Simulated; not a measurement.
# G0W0 on several functionals: YF3 (Pnma), part 2 of 2

Aim: G0W0 for YF3 (Pnma) on several starting functionals, at one mesh, band count and screening cutoff.

G0W0 on several functionals, plane waves, PAW. Known limits of the many-body steps: not at the basis limit; no spin-orbit coupling; coarse k mesh.

So far. Step 2 (G0W0 on LDA): The gap on the mesh goes from 7.68 eV to 11.22 eV, a correction of +3.54 eV, though a band edge has moved to another state.

In doubt: masses and optical values from hybrid runs of this build are listed as unsure (step 4), which bears on the screening that GW takes from such a start.

## (3) G0W0 on PBE

One-shot GW remembers its start. Another functional's orbitals and levels show by how much.

This step: G0W0 on PBE, plane waves, PAW.

input.yaml reads:

```yaml
crystal:
  lattice:
    - [6.3537, 0.0, 0.0]
    - [0.0, 6.8545, 0.0]
    - [0.0, 0.0, 4.3953]
  atoms:
    - { symbol: "Y", position: [0.3673, 0.25, 0.0591] }
    - { symbol: "Y", position: [0.1327, 0.75, 0.5591] }
    - { symbol: "Y", position: [0.8673, 0.25, 0.4409] }
    - { symbol: "Y", position: [0.6327, 0.75, 0.9409] }
    - { symbol: F, position: [0.5227, 0.25, 0.591] }
    - { symbol: F, position: [0.9773, 0.75, 0.091] }
    - { symbol: F, position: [0.0227, 0.25, 0.909] }
    - { symbol: F, position: [0.4773, 0.75, 0.409] }
    - { symbol: F, position: [0.1652, 0.0643, 0.3755] }
    - { symbol: F, position: [0.3348, 0.9357, 0.8755] }
    - { symbol: F, position: [0.6652, 0.4357, 0.1245] }
    - { symbol: F, position: [0.8348, 0.5643, 0.6245] }
    - { symbol: F, position: [0.8348, 0.9357, 0.6245] }
    - { symbol: F, position: [0.6652, 0.0643, 0.1245] }
    - { symbol: F, position: [0.3348, 0.5643, 0.8755] }
    - { symbol: F, position: [0.1652, 0.4357, 0.3755] }
kpoints:
  mp_grid: { grid: [2, 2, 4] }
hamiltonian:
  xc: pbe
scf:
  occupations: { method: fixed }
gw:
  n_empty_bands: 798
  ecut_chi: 150.0
  qp_bands: [v4, c4]
  qp_kpoints: band_edges
  screening: { model: contour_deformation }
```

Launch:

```sh
dft run input.yaml --threads 3 --pin off --max-ram 64512MiB --backend cuda --events-out ev --progress --plain --runs-dir out --devices 1 --max-vram 24GiB  # rebuilt from the run's record
```

Numbers of over 12 decimals in the logs are rounded to 6 here.

The log of the run:

```text
GPUs: using 1 of 1 available (devices: 1).
[...]
GPU FFT provider: cuFFT
GPU libraries: cuBLAS 13.8.2, cuFFT 12.4.0, cuSOLVER 12.3.4
Crystal: 16 atoms, lattice volume = 191.422 Å³
Basis set: ecut = 420 eV, 3753 PW (Γ)
Bands: 80, of which v1, the nominal top of the filled ones, is band 64 counted from 1 (63 counted from 0)
Symmetry: 8 space group operations
[...]
k-points: 12 of 16
[...]
GPU buffer pool allocated for 64800 grid points (all kernels)
[...]
SCF iter   1: F=—  HF=-25127.443536 eV  |F-HF|=—  |Δ(HF+E_count)|=         —  Δρ=1.39e-3  dr2=9.56e-4  ethr=1.77e-3  ⟨swp⟩=4.8  Hψ=3106  notcnv=0  defer=157
[...]
SCF iter   6: F=-25127.449351 eV  HF=-25127.449351 eV  |F-HF|=1.33e-8  |Δ(HF+E_count)|=   2.84e-7  Δρ=4.42e-6  dr2=3.67e-8  ethr=7.81e-11  ⟨swp⟩=9.6  Hψ=3178  notcnv=0
SCF 1 converged in 6 iterations: F = -25127.449351 eV  dr2 = 3.67e-8
[...]
NSCF: frozen V_eff on 12 k-points
[...]
G₀W₀ screening: q 1/12
[... further progress lines ...]
SCF converged after 6 iterations
Free energy (F): -25127.449351 eV
[...]
Internal energy: -25127.449351 eV  (E = F + TS)
E sigma→0 (E₀):  -25127.449351 eV
Fermi energy:    5.538517 eV
[...]
--- Band table (eV; the first three rows and the last of 12) ---
  k-point 0: bands = [... 60 lower, 5.3843, 5.4352, 5.4455, 5.4815, 13.4820, 13.7727, 13.8203, 13.9275, ... 12 higher]
  k-point 1: bands = [... 60 lower, 5.1796, 5.2794, 5.4843, 5.4945, 13.5713, 13.7614, 13.8202, 13.9170, ... 12 higher]
  k-point 2: bands = [... 60 lower, 5.1188, 5.1188, 5.5385, 5.5385, 13.4309, 13.4309, 13.8681, 13.8681, ... 12 higher]
  k-point 11: bands = [... 60 lower, 5.3248, 5.3248, 5.3248, 5.3248, 13.7585, 13.7585, 13.7585, 13.7585, ... 12 higher]
[...]
0    61      5.3843   -32.1103     6.0219   -24.1154  0.7839     3.3688     3.4112  root
     0    62      5.4352   -32.3057     5.8782   -24.5206  0.7867     3.4908     3.5284  root
     0    63      5.4455   -32.3550     6.0404   -24.3618  0.7853     3.4522     3.4927  root
     0    64      5.4815   -32.3282     5.8208   -24.6325  0.7882     3.5713     3.6066  root
     0    65     13.4820    -8.1495    -4.2540   -13.7670  0.8604    14.8572    14.8455  root
     0    66     13.7727    -9.5689    -4.6074   -15.9314  0.8492    15.5501    15.5277  root
     0    67     13.8203   -10.5533    -4.4991   -16.8465  0.8487    15.6367    15.6143  root
     0    68     13.9275   -10.8478    -4.4497   -17.1152  0.8438    15.7695    15.7452  root
[...]
11    65     13.7585   -10.0171    -4.5853   -16.3905  0.8467    15.5701    15.5465  root
    11    66     13.7585   -10.0171    -4.5853   -16.3905  0.8467    15.5701    15.5465  root
    11    67     13.7585   -10.0171    -4.5853   -16.3905  0.8467    15.5701    15.5465  root
    11    68     13.7585   -10.0171    -4.5853   -16.3905  0.8467    15.5701    15.5465  root
```

The job ended after 23 s (1 × NVIDIA H100 80GB HBM3 (shared by 3 runs) with 3 threads of AMD EPYC 7R13 (Zen 3), shared host; peak memory 2.5 GiB; 45 s of CPU time).

Numbers from this step:

| Property | Result |
| --- | --- |
| bands summed | 862 |
| RPA ε∞ on this mesh (eigenvalues) | 2.538, 2.594, 2.672 |
| plane waves in the screening matrix | 793 |
| q-points in the mesh | 16 |
| G0W0 gap on the mesh | 11.24 eV |
| k of the valence top | 0, 0, 0 |
| k of the conduction bottom | 0, 0, 0 |
| starting gap on the mesh | 7.892 eV |
| Z at the valence top | 0.7882 |
| Z at the conduction bottom | 0.8604 |
| least direct G0W0 gap on the computed points | 11.24 eV |

Against the run with 2×2×4 mesh, 798 empty bands, screening to 150 eV on LDA, the gap moves by +0.019 eV, while the start moved by +0.21 eV.

## (4) G0W0 on HSE06

This step: G0W0 on HSE06, plane waves, PAW.

Changes to input.yaml since step 3:

```diff
@@ -25,3 +25,3 @@
 hamiltonian:
-  xc: pbe
+  xc: hse06
 scf:
```

The log of the run:

```text
GPUs: using 1 of 1 available (devices: 1).
[...]
davidson cushion auto → on  (no smearing: the cushion is to keep the highest requested band from converging to the state above it; pin scf.eigensolver.cushion to override)
[...]
GPU FFT provider: cuFFT
GPU libraries: cuBLAS 13.8.2, cuFFT 12.4.0, cuSOLVER 12.3.4
Crystal: 16 atoms, lattice volume = 191.422 Å³
Basis set: ecut = 420 eV, 3753 PW (Γ)
[...]
0    67     14.5058   -10.1246    -4.0850   -15.6510  0.8759    15.9566    15.9472  root
     0    68     14.6219   -10.3286    -4.0328   -15.8234  0.8726    16.0941    16.0839  root
[...]
11    65     14.4543    -9.5887    -4.1447   -15.1546  0.8748    15.8850    15.8754  root
    11    66     14.4543    -9.5887    -4.1447   -15.1546  0.8748    15.8850    15.8754  root
    11    67     14.4543    -9.5887    -4.1447   -15.1546  0.8748    15.8850    15.8754  root
    11    68     14.4543    -9.5887    -4.1447   -15.1546  0.8748    15.8850    15.8754  root
[key lines of the parts left out:]
Free energy (F): -25136.572959 eV
Fermi energy:    3.852735 eV
```

Wall time 1.9 min (1 × NVIDIA H100 80GB HBM3 (shared by 3 runs) with 3 threads); peak memory 3.1 GiB; 2.8 min of CPU time.

Numbers from this step:

```yaml
bands_summed: 862
rpa_eps_infinity_on_this_mesh_eigenvalues: 2.207, 2.252, 2.305
plane_waves_in_the_screening_matrix: 793
g0w0_gap_on_the_mesh: 12.16 eV
k_of_the_valence_top: 0, 0, 0
k_of_the_conduction_bottom: 0, 0, 0
starting_gap_on_the_mesh: 10.24 eV
least_direct_g0w0_gap_on_the_computed_points: 12.16 eV
```

Against the run with 2×2×4 mesh, 798 empty bands, screening to 150 eV on PBE, the gap moves by +0.92 eV, while the start moved by +2.35 eV.

## (5) The starts together

All on the 2×2×4 mesh with 798 empty bands and screening to 150 eV. Times are wall times on 1 × NVIDIA H100 80GB HBM3 (shared by 3 runs) with 3 threads of AMD EPYC 7R13 (Zen 3), shared host, good to a factor of about two.

| start | starting gap (eV) | shift (eV) | G0W0 gap (eV) | RPA ε∞ (harmonic mean) | Z (valence, conduction) | time |
| --- | --- | --- | --- | --- | --- | --- |
| LDA | 7.68 | +3.54 | 11.22 | 2.67 | 0.79, 0.86 | 27 s |
| PBE | 7.89 | +3.35 | 11.24 | 2.60 | 0.79, 0.86 | 23 s |
| HSE06 | 10.24 | +1.92 | 12.16 | 2.25 | 0.82, 0.89 | 1.9 min |

How the two edges are built up, in eV (the quasiparticle level is the starting level plus Σx plus Σc less Vxc):

| run | edge | start | Σx | Σc | Vxc | Z | QP |
| --- | --- | --- | --- | --- | --- | --- | --- |
| LDA | valence top | 5.06 | -32.22 | 5.81 | -24.69 | 0.79 | 3.34 |
| LDA | conduction bottom | 12.80 | -8.00 | -4.27 | -14.03 | 0.86 | 14.56 |
| PBE | valence top | 5.48 | -32.33 | 5.82 | -24.63 | 0.79 | 3.61 |
| PBE | conduction bottom | 13.48 | -8.15 | -4.25 | -13.77 | 0.86 | 14.85 |
| HSE06 | valence top | 3.85 | -32.37 | 5.06 | -26.44 | 0.82 | 2.98 |
| HSE06 | conduction bottom | 14.10 | -7.68 | -3.84 | -12.56 | 0.89 | 15.14 |

For a hybrid start, Vxc holds its share of exact exchange. Where G0W0 reorders the edges (LDA and PBE), the two states listed lie further apart at the start than the starting gap.

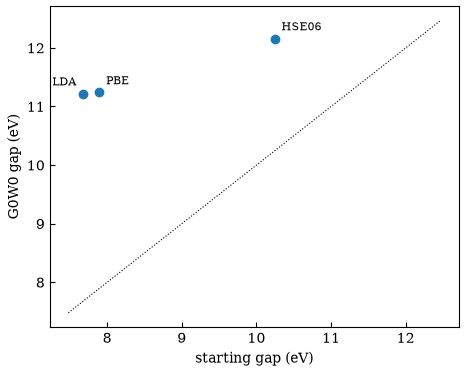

G0W0 gap against starting gap; on the dotted line the correction would vanish.

## (6) Summary of results

| Property | Result |
| --- | --- |
| G0W0@LDA | 11.22 eV (start 7.68 eV) |
| G0W0@PBE | 11.24 eV (start 7.89 eV) |
| G0W0@HSE06 | 12.16 eV (start 10.24 eV) |
| known limits | not at the basis limit; no spin-orbit coupling; coarse k mesh |

**Reading.** The starting gaps span 2.56 eV and the G0W0 gaps 0.94 eV. Between LDA and HSE06, 0.94 eV of the 2.56 eV survives, 37 %. HSE06 screens less than LDA (ε∞ 2.25 against 2.67). Of the 0.94 eV by which its G0W0 gap is higher, the correlation part gives +1.18 eV, and exchange with the one-particle terms, which follow the orbitals, −0.24 eV. The smallest correction, +1.92 eV, is on HSE06, the start nearest to reproducing itself. Bands and cutoff are finite, so the gap is not at the basis limit. The miss can reach some tenths of an eV and take either sign; the mesh is an error of its own. The 2×2×4 mesh is coarse for this cell (its supercell is 13 Å along the shortest edge). The RPA ε∞ on it, from the LDA start, is 2.60, 2.66 and 2.74; such meshes misread the long-range screening, most where the gap is narrow. The many-body steps are scalar-relativistic: spin-orbit coupling is not in them.

[Paths, hosts, dates, memory and timing lines, banners, echoed tables and standing remarks are left out of the program output.]

[Logs are printed without paths, hosts, clocks, repeated set-up lines and the standing remarks that a program may print on its own settings, such as how far it seeks lower states.]

[Runs of the session that timed out or met a known fault of the program may be left out.]

[Cells called generated may have been cut or substituted from an entry of the Crystallography Open Database or the Materials Project.]

[Hosts, paths, dates, database ids (printed as entryN), source tags and the programs' standing remarks are cut or masked in the printed files.]
